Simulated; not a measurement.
**Collinear magnetic orders of Eu**

Aim: find out whether Eu carries moments, and which collinear order costs least.

Calculated with an electronic-structure code; LDA with U = 7.8 eV on Eu f; plane-wave spin-polarised DFT, collinear, default PAW files, self-consistent single point.

The database entry behind the starting cell differs from later determinations by our own check (about 0.5 % long), so it need not match the best structure at ambient conditions.

### Step 1. Set-up

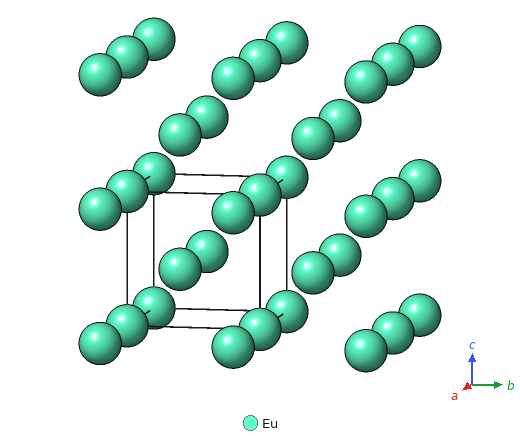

The cell as given, slightly off an axis (europium green). 2×2×2 cells are drawn. This picture shows the conventional cell, with its axes. Some periodic images of atoms are drawn too.

### Step 2. Start 1: ferro +

A self-consistent run from these starting moments shows which magnetic state they lead to.

All moments start parallel, the simplest order.

input.yaml

```yaml
crystal:
  lattice:
    - [-2.303, 2.303, 2.303]
    - [2.303, -2.303, 2.303]
    - [2.303, 2.303, -2.303]
  atoms:
    - { symbol: Eu, position: [0.0, 0.0, 0.0], spin: 7.0 }
magnetization:
  spin_polarized: true
kpoints:
  mp_grid: { grid: [11, 11, 11] }
hamiltonian:
  xc: lda
  hubbard: { sites: [{ species: Eu, l: f, u_eff: 7.8 }] }
scf:
  occupations: { method: fermi_dirac, width: 0.1 }
checkpoint:
  write: ground.run
  compress: false
  write_wavefunctions: false
  write_every: 100000
```

The run is started by

```sh
$ dft run input.yaml --threads 4 --pin off --max-ram 8192MiB --backend cpu --events-out ev --progress --plain --runs-dir out
```

Numbers of over 12 decimals in the logs are rounded to 6 here.

Log:

```text
Eu: projections on atomic orbitals take those of the free atom [Kr 4d10] 4f7 5s2 5p6 5d0 6s2, of charge +0.00 (hamiltonian.pseudopotentials.projection_atoms); the dataset's partial waves leave at most 1.0e-3 of an orbital's norm unspanned inside its sphere
Engine: dft, aarch64-unknown-linux-gnu
Pseudopotentials: kind: paw
Pseudopotential: Eu, paw, valence charge 17, recommended cutoff 420 eV (normal), Eu.paw
Functional definition: SPW92
  exchange = slater_x
  correlation = pw_c
Crystal: 1 atoms, lattice volume = 48.859 Å³
Basis set: ecut = 420 eV, 959 PW (Γ)
Bands: 18, of which v1, the nominal top of the filled ones, is band 9 counted from 1 (8 counted from 0)
Symmetry: 48 space group operations
Space group: Im-3m (ITA 229), of the structure as read, at distance tolerance 3.7e-5 Å
Magnetic group: BNS 229.140 (UNI 1642), of the structure as read, at distance tolerance 3.7e-5 Å
k-points: 56 of 1331
Non-local potential: Eu, projectors of the file, l = 0: 3, l = 1: 2, l = 2: 2, l = 3: 3
PAW form: soft (Blöchl's): semilocal exchange-correlation on the pseudo side does not see the compensation charge
PAW frozen core: Eu, regenerated for the run's functional, and the local potential with it (the file was generated under x = pbe(κ = 0.804, μ = 0.219515), c = pbe(β = 0.066725))
PAW one-centre angular grid: Eu, 590 points (default); XC on 64 Gauss nodes
Initial density: superposition of atomic densities (chi_scale 0.1, normalization cell)
Initial wavefunctions: pseudopotential atomic-orbital guess
Functional: x = slater, c = lda
SCF iter   1: F=—  HF=-8563.450531 eV  |F-HF|=—  |Δ(HF+E_count)|=         —  Δρ=6.93e-2 (↑6.93e-2 ↓3.23e-2)  dr2=2.33e0  dr2_m=6.34e-1  M=7.219 μB ∫|m|=7.219 μB  β_m=0.30  ethr=3.10e-3  ⟨swp⟩=5.0  Hψ=8864  notcnv=0  defer=9
preconditioner: auto → Kerker (q_TF=auto, 2.288 Å⁻¹)  [metal: Δε(μ)=0.012 eV  Ē_g=10.033 eV  σ=0.100 eV  W_gap=0.03  n_scr=12 (ndim 8)  ℏωp=15.9 eV  f_vac=0.000  D(μ)=1.32/eV (n_scr^D=12)]
spin=Collinear: Kerker preconditioning applied to the charge; magnetization (m = ρ↑ − ρ↓) channel mixes plain (no charge-response kernel on spin).
SCF iter   2: F=—  HF=-8564.075623 eV  |F-HF|=—  |Δ(HF+E_count)|=   6.25e-1  Δρ=4.04e-2 (↑4.04e-2 ↓2.14e-2)  dr2=8.14e-1  dr2_m=2.47e-1  M=7.243 μB ∫|m|=7.243 μB  β_m=0.45  ethr=3.10e-3  ⟨swp⟩=3.4  Hψ=5557  notcnv=0
SCF iter   3: F=—  HF=-8565.144209 eV  |F-HF|=—  |Δ(HF+E_count)|=    1.07e0  Δρ=1.43e-2 (↑1.43e-2 ↓7.78e-3)  dr2=1.46e-1  dr2_m=2.87e-2  M=7.294 μB ∫|m|=7.294 μB  β_m=0.66  ethr=3.10e-3  ⟨swp⟩=2.7  Hψ=4952  notcnv=0
SCF iter   4: F=—  HF=-8565.298890 eV  |F-HF|=—  |Δ(HF+E_count)|=   1.55e-1  Δρ=2.41e-3 (↑2.41e-3 ↓2.16e-3)  dr2=8.32e-3  dr2_m=7.98e-4  M=7.338 μB ∫|m|=7.338 μB  β_m=0.83  ethr=8.56e-4  ⟨swp⟩=3.2  Hψ=4919  notcnv=0
SCF iter   5: F=—  HF=-8565.306541 eV  |F-HF|=—  |Δ(HF+E_count)|=   7.65e-3  Δρ=9.03e-4 (↑9.03e-4 ↓6.79e-4)  dr2=1.19e-3  dr2_m=4.87e-5  M=7.343 μB ∫|m|=7.343 μB  β_m=0.92  ethr=4.90e-5  ⟨swp⟩=2.3  Hψ=3527  notcnv=0
SCF iter   6: F=—  HF=-8565.306498 eV  |F-HF|=—  |Δ(HF+E_count)|=   4.33e-5  Δρ=1.54e-4 (↑1.54e-4 ↓1.19e-4)  dr2=3.12e-5  dr2_m=2.94e-6  M=7.352 μB ∫|m|=7.352 μB  β_m=0.96  ethr=7.00e-6  ⟨swp⟩=2.0  Hψ=2858  notcnv=0
SCF iter   7: F=—  HF=-8565.306509 eV  |F-HF|=—  |Δ(HF+E_count)|=   1.19e-5  Δρ=4.41e-5 (↑4.41e-5 ↓3.65e-5)  dr2=2.68e-6  dr2_m=1.57e-7  M=7.354 μB ∫|m|=7.354 μB  β_m=0.98  ethr=1.83e-7  ⟨swp⟩=2.2  Hψ=2951  notcnv=0
Initial density: handed on by an earlier stage of this run
iter 1 solved again at ethr=1.64e-8 eV; its pass at ethr=5.88e-6 eV (dr2=2.79e-6 eV) is discarded
SCF iter   1: F=—  HF=-8565.306510 eV  |F-HF|=—  |Δ(HF+E_count)|=         —  Δρ=3.68e-5 (↑3.68e-5 ↓3.63e-5)  dr2=2.26e-6  dr2_m=1.10e-7  M=7.354 μB ∫|m|=7.354 μB  ethr=1.64e-8  ⟨swp⟩=2.2  Hψ=15147  notcnv=0
iteration 1: the SCF starts in the orbital order of the open f shells that the search before it chose, by its bands or by converging an SCF in each of two, with that order's moments; no other order was found more than 0.2 meV higher (one found slightly lower counts as degenerate)
preconditioner: auto → Kerker (q_TF=auto, 2.288 Å⁻¹)  [metal: Δε(μ)=0.011 eV  Ē_g=14.913 eV  σ=0.100 eV  W_gap=0.03  n_scr=12 (ndim 8)  ℏωp=20.6 eV  f_vac=0.000  D(μ)=1.27/eV (n_scr^D=12)]
spin=Collinear: Kerker preconditioning applied to the charge; magnetization (m = ρ↑ − ρ↓) channel mixes plain (no charge-response kernel on spin).
SCF iter   2: F=—  HF=-8565.306511 eV  |F-HF|=—  |Δ(HF+E_count)|=   1.02e-6  Δρ=6.96e-6 (↑6.96e-6 ↓6.54e-6)  dr2=1.97e-8  dr2_m=1.53e-8  M=7.355 μB ∫|m|=7.355 μB  β_m=0.30  ethr=5.88e-10  ⟨swp⟩=3.8  Hψ=8309  notcnv=0
SCF iter   3: F=-8565.306511 eV  HF=-8565.306511 eV  |F-HF|=2.16e-8  |Δ(HF+E_count)|=   1.75e-8  Δρ=5.48e-6 (↑5.48e-6 ↓5.37e-6)  dr2=2.03e-8  dr2_m=9.98e-9  M=7.355 μB ∫|m|=7.355 μB  ethr=1.16e-10  ⟨swp⟩=3.0  Hψ=4890  notcnv=0
SCF 1 converged in 3 iterations: F = -8565.306511 eV  dr2 = 2.03e-8
  greatest PAW one-centre occupation: 1.001 electrons in one spin orbital (limit 2), on the Eu atom at site 0 (counted from 0), in its partial waves of l = 0
SCF converged after 10 iterations (7 of them in the search for the orbital order of the open f shells)
Magnetization: 7.3547 μB (12.1773 up, 4.8227 down)
Absolute magnetization: 7.3547 μB (∫|ρ↑−ρ↓|, with the PAW one-centre terms)
Spin contamination: 0.0045 ħ² per cell (⟨S²⟩ above its minimum at these occupations)
Per-site moments (μB) at R_I (Å): [(7.147919, 1.645427)]
Free energy (F): -8565.306511 eV
Harris-Foulkes:  -8565.306511 eV  (|F-HF|=2.16e-8)
Internal energy: -8565.263772 eV  (E = F + TS)
E sigma→0 (E₀):  -8565.285141 eV
Entropy (-TS):   -0.042739 eV (-42.739 meV/atom)
Fermi energy:    7.363026 eV
--- Per-component energies (eV) ---
  E_band       = -96.197872
  E_kinetic    = 346.038578
  E_local      = -2312.740664  (includes V_loc(G=0)·N_el)
  E_nonlocal   = 490.759840
  E_hartree    = 920.095434
  E_xc         = -171.803978
  E_vxc        = -197.489365  (∫ρ·V_xc dr)
  E_hubbard    = 0.046354  (on-site DFT+U / exact-exchange correction)
  E_vhub       = -27.167817  (the Hubbard potential's part of the band-sum identity)
  E_paw        = -6194.779780  (= ΣΔE_a)
  E_vpaw       = -235.797082  (= ΣTr[D̂ρ^β])
  E_aug_tail   = -0.000000  (compensation charges beyond the density's cutoff)
  E_ewald      = -1644.014444
  E_core_change = 1.134888  (= ΣΔE_core)
  E_smearing   = -0.042739  (= −TS)
  E_closure    = -0.000000  (closes the sum)
  Σ components = -8565.306511   (vs F -8565.306511, Δ=0.00e0)
--- Band table (eV; the first three rows and the last of 112) ---
  k-point 0 ↑: bands = [... 5 lower, 3.5690, 3.5690, 3.5690, 3.7208, 3.7208, 3.7208, 3.7694, 9.1208, ... 5 higher]
  k-point 1 ↑: bands = [... 5 lower, 3.5731, 3.5770, 3.5788, 3.7135, 3.7169, 3.7184, 3.7599, 9.0027, ... 5 higher]
  k-point 2 ↑: bands = [... 5 lower, 3.5981, 3.6053, 3.6950, 3.7040, 3.7086, 3.7440, 3.9160, 8.7126, ... 5 higher]
  k-point 55 ↓: bands = [... 5 lower, 7.3519, 11.8994, 11.8994, 11.9919, 13.2405, 13.8663, 13.8663, 15.5062, ... 5 higher]
Occupation matrices written to <dir>
```

It took 5 s on 4 threads of Arm Neoverse V1, shared host; peak memory 0.42 GiB.

Site moment by atom:

```csv
atom,site moment (μB)
Eu1,7.15
```

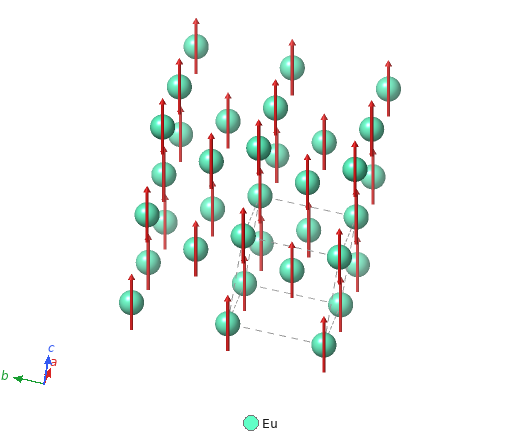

Site moment as arrows, the longest 7.15 μB. Up and down stand for the sign. Arrows give size and sign along the axis of quantisation, drawn up and down the page. 2×2×2 conventional cells are drawn. Some periodic images of atoms are drawn too.

The run ends ferromagnetic, with moments up to 7.15 μB.

### Step 3. Run 2 (antiferro q=(1/2,1/2,1/2) +−)

Wavevectors q are in fractions of the reciprocal vectors of the first cell as typed.

Opposed moments come next.

This order needs a doubled cell of 2 atoms.

input.yaml, the sections that differ from step 2:

```yaml
crystal:
  lattice:
    - [-4.606, 4.606, 4.606]
    - [0.0, 0.0, 4.606]
    - [0.0, 4.606, 0.0]
  atoms:
    - { symbol: Eu, position: [0.0, 0.0, 0.0], spin: 7.0 }
    - { symbol: Eu, position: [0.5, 0.0, 0.0], spin: -7.0 }
# magnetization, kpoints, hamiltonian, scf, checkpoint: as in step 2
```

Log:

```text
[...]
band count auto-derived: 30 (N_el = 34.0; filled up to band 17; 29 by the electrons, moments and atoms)
[...]
Crystal: 2 atoms, lattice volume = 97.717 Å³
Basis set: ecut = 420 eV, 1935 PW (Γ)
Bands: 31, of which v1, the nominal top of the filled ones, is band 17 counted from 1 (16 counted from 0)
Symmetry: 48 space group operations
[...]
k-points: 56 of 1331
[...]
Starting magnetic order: antiferromagnet; a translation exchanges its spin sublattices: spin-degenerate at every k-point
[...]
SCF iter   1: F=—  HF=-17126.635319 eV  |F-HF|=—  |Δ(HF+E_count)|=         —  Δρ=5.50e-2 (↑5.50e-2 ↓5.50e-2)  dr2=4.81e0  dr2_m=1.32e0  M=0.000 μB ∫|m|=14.073 μB  β_m=0.30  ethr=3.10e-3  ⟨swp⟩=4.9  Hψ=13232  notcnv=0  defer=39
[...]
SCF iter   4: F=-17130.568940 eV  HF=-17130.568940 eV  |F-HF|=2.53e-8  |Δ(HF+E_count)|=   3.45e-8  Δρ=2.45e-6 (↑2.26e-6 ↓2.45e-6)  dr2=3.16e-8  dr2_m=5.06e-10  M=-0.000 μB ∫|m|=14.176 μB  ethr=2.94e-10  ⟨swp⟩=4.0  Hψ=7850  notcnv=0
SCF 1 converged in 4 iterations: F = -17130.568940 eV  dr2 = 3.16e-8
[...]
SCF converged after 11 iterations (7 of them in the search for the orbital order of the open f shells)
Magnetization: -0.0000 μB (17.0000 up, 17.0000 down)
Absolute magnetization: 14.1762 μB (∫|ρ↑−ρ↓|, with the PAW one-centre terms)
[...]
Per-site moments (μB) at R_I (Å): [(7.036318, 1.645427), (-7.036330, 1.645427)]
Free energy (F): -17130.568940 eV
[...]
Internal energy: -17130.503120 eV  (E = F + TS)
E sigma→0 (E₀):  -17130.536030 eV
Entropy (-TS):   -0.065820 eV (-32.910 meV/atom)
Fermi energy:    7.330449 eV
[...]
--- Band table (eV; the first three rows and the last of 112) ---
  k-point 0 ↑: bands = [... 13 lower, 3.6907, 3.6907, 3.6907, 6.9306, 6.9306, 9.5115, 9.5115, 9.5115, ... 10 higher]
  k-point 1 ↑: bands = [... 13 lower, 3.6899, 3.6936, 3.7368, 7.0123, 7.0212, 9.3861, 9.4321, 9.6600, ... 10 higher]
  k-point 2 ↑: bands = [... 13 lower, 3.6887, 3.7005, 4.2158, 7.1780, 7.2452, 9.0792, 9.0824, 9.8536, ... 10 higher]
  k-point 55 ↓: bands = [... 13 lower, 3.7187, 3.7187, 5.4265, 6.0689, 8.0935, 8.9157, 9.2587, 9.2587, ... 10 higher]
Occupation matrices written to <dir>
```

Wall time 16 s (4 threads); peak memory 0.69 GiB.

Site moment by atom:

```csv
atom,site moment (μB)
Eu1,7.04
Eu2,-7.04
```

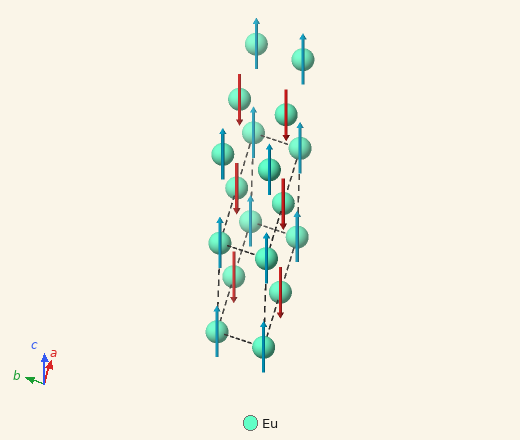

Site moment as arrows, the longest 7.04 μB. Up and down stand for the sign. Arrows give size and sign along the axis of quantisation, drawn up and down the page. The two directions have two colours. 1×1×2 cells are drawn. Some periodic images of atoms are drawn too.

The run ends antiferromagnetic, with moments up to 7.04 μB, 22.0 meV an atom above the first run in free energy.

### Step 4. Order 3, typed as antiferro q=(0,0,1/2) +−

The density is converged from the given moments; the state reached depends on that start.

This order needs a doubled cell of 2 atoms.

This run holds the same structure in another cell (a 7.978 → 3.989 Å, b 4.606 → 3.989 Å, c 4.606 → 7.978 Å, α 90.0 → 109.5°, β 54.7 → 109.5°, γ 54.7 → 109.5°).

input.yaml, the sections that differ from step 3:

```yaml
crystal:
  lattice:
    - [-2.303, 2.303, 2.303]
    - [2.303, -2.303, 2.303]
    - [4.606, 4.606, -4.606]
  atoms:
    - { symbol: Eu, position: [0.0, 0.0, 0.0], spin: 7.0 }
    - { symbol: Eu, position: [0.0, 0.0, 0.5], spin: -7.0 }
# magnetization, kpoints, hamiltonian, scf, checkpoint: as in step 3
```

Log:

```text
[...]
Crystal: 2 atoms, lattice volume = 97.717 Å³
Basis set: ecut = 420 eV, 1921 PW (Γ)
Bands: 31, of which v1, the nominal top of the filled ones, is band 17 counted from 1 (16 counted from 0)
Symmetry: 8 space group operations
[...]
k-points: 216 of 1331
[...]
k-point 0 ↑: bands = [... 13 lower, 3.6976, 3.7171, 3.7511, 6.1837, 8.2047, 8.2884, 9.5143, 9.5418, ... 10 higher]
  k-point 1 ↑: bands = [... 13 lower, 3.6973, 3.7172, 3.7510, 6.1255, 8.2201, 8.2699, 9.5316, 9.5547, ... 10 higher]
  k-point 2 ↑: bands = [... 13 lower, 3.7176, 3.7253, 3.7510, 5.9506, 8.2508, 8.2642, 9.4910, 9.5979, ... 10 higher]
  k-point 215 ↓: bands = [... 13 lower, 3.7275, 3.7297, 6.7974, 7.1839, 7.4991, 7.6574, 9.1452, 9.2907, ... 10 higher]
Occupation matrices written to <dir>
[key lines of the parts left out:]
SCF converged after 11 iterations (7 of them in the search for the orbital order of the open f shells)
Magnetization: -0.0000 μB (17.0000 up, 17.0000 down)
Free energy (F): -17130.594040 eV
Fermi energy:    7.329985 eV
```

Elapsed: 53 s, on 4 threads; peak memory 1.3 GiB; 3.4 min of CPU time.

Site moment by atom:

```csv
atom,site moment (μB)
Eu1,7.09
Eu2,-7.09
```

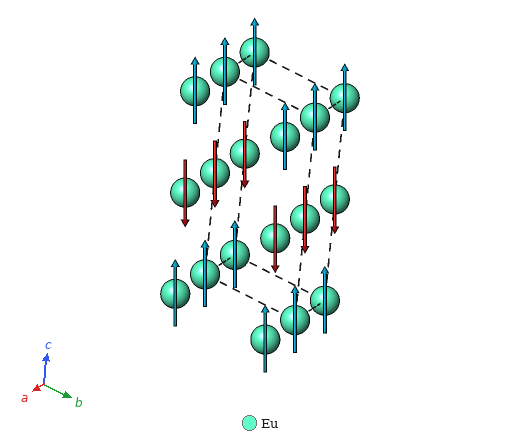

Site moment as arrows, the longest 7.09 μB. Up and down stand for the sign. Arrows give size and sign along the axis of quantisation, drawn up and down the page. The two directions have two colours. 2×1×1 cells are drawn. Some periodic images of atoms are drawn too.

The run ends antiferromagnetic, with moments up to 7.09 μB, 9.49 meV an atom above the first run in free energy.

### Step 5. Ranking

Lowest of the starts tried; no proof of the ground state. Ranking, by row:

```csv
typed order,final state,order kept,energy over the lowest (meV an atom),energy (meV a magnetic atom),largest moment (μB),net moment (μB a cell),atoms
ferro +,ferromagnetic,yes,0,0,7.148,7.355,1
"antiferro q=(0,0,1/2) +-",antiferromagnetic,yes,9.491,9.491,7.091,0,2
"antiferro q=(1/2,1/2,1/2) +-",antiferromagnetic,yes,22.04,22.04,7.036,0,2
```

### Step 6. Against a Heisenberg model

Couplings from a run on the lowest state (constrained moments), the nearest shells, then any above a tenth of the largest J:

| pair | distance (Å) | mean J (meV) | range within the shell (meV) |
| --- | --- | --- | --- |
| Eu–Eu | 3.99 | 2.54 | 0 |
| Eu–Eu | 4.61 | 1.16 | 0 |
| Eu–Eu | 6.51 | -0.554 | 0 |
| Eu–Eu | 7.64 | -0.219 | 0 |
| Eu–Eu | 7.98 | -0.460 | 0 |
| Eu–Eu | 9.21 | -0.00302 | 0 |
| Eu–Eu | 10.04 | -0.142 | 0 |
| Eu–Eu | 10.30 | -0.0453 | 0 |

With E = −Σ J e·e over ordered pairs, summed pair by pair out to 11.28 Å, the orders cost (meV a magnetic atom):

| typed order | self-consistent | from the couplings |
| --- | --- | --- |
| ferro + | 0.0 | 0.0 |
| antiferro q=(0,0,1/2) +- | 9.5 | 10.0 |
| antiferro q=(1/2,1/2,1/2) +- | 22.0 | 23.4 |

### Step 7. Results

```yaml
lowest_state_found: ferromagnetic (typed ferro +)
largest_site_moment_in_that_state: 7.15 μB
net_moment_a_cell_in_that_state: 7.35 μB
next_state: antiferromagnetic, 9.49 meV a magnetic atom higher
```

What this shows: Of the runs that finished, the ferromagnetic state from the start «ferro +» lies lowest, with moments up to 7.15 μB, 9.5 meV a magnetic atom below the next, an antiferromagnetic state. The moments on Eu change by no more than 2 % between the orders, so they keep their size. A coupling run on the lowest state with moments reads a negative rotation (-12 meV a cell at q = (0.14, 0.14, -0.14) of its cell, a point of a coarse mesh), so another order, collinear or not, may lie lower; for orders in the ranking the self-consistent energies outweigh this reading. The couplings rank the orders as the self-consistent runs do; the largest miss is 1.35 meV, on an order at 22.0 meV. These are free energies at a smearing of 0.1 eV; extrapolated to zero width the step to the next state is 5.09 meV a magnetic atom.

To bear in mind: The k meshes of the cells are not all equivalent, which blurs small differences. Only free energies at a smearing of 0.1 eV are compared; with states at the Fermi level the differences shift at zero width. Only 3 distinct end states were reached, which is no proof of the ground state: further patterns and wavevectors are not in the ranking. The cell is a database entry; whether it is the phase that this substance takes at low temperature was not checked, so the results belong to this structure alone. The 4f shell is half filled, so it carries no orbital moment to first order.

[Logs and program files are shortened in this print: banners, set-up blocks, solver, clock and traceback lines can be left out without a mark of their own.]

[Logs are printed without paths, hosts, clocks, repeated set-up lines and the standing remarks that a program may print on its own settings, such as how far it seeks lower states.]

[Hosts, paths, dates, database ids (printed as entryN), source tags and the programs' standing remarks are cut or masked in the printed files.]

[Where a cell is said to come from a database of computed structures, the database is the Materials Project.]
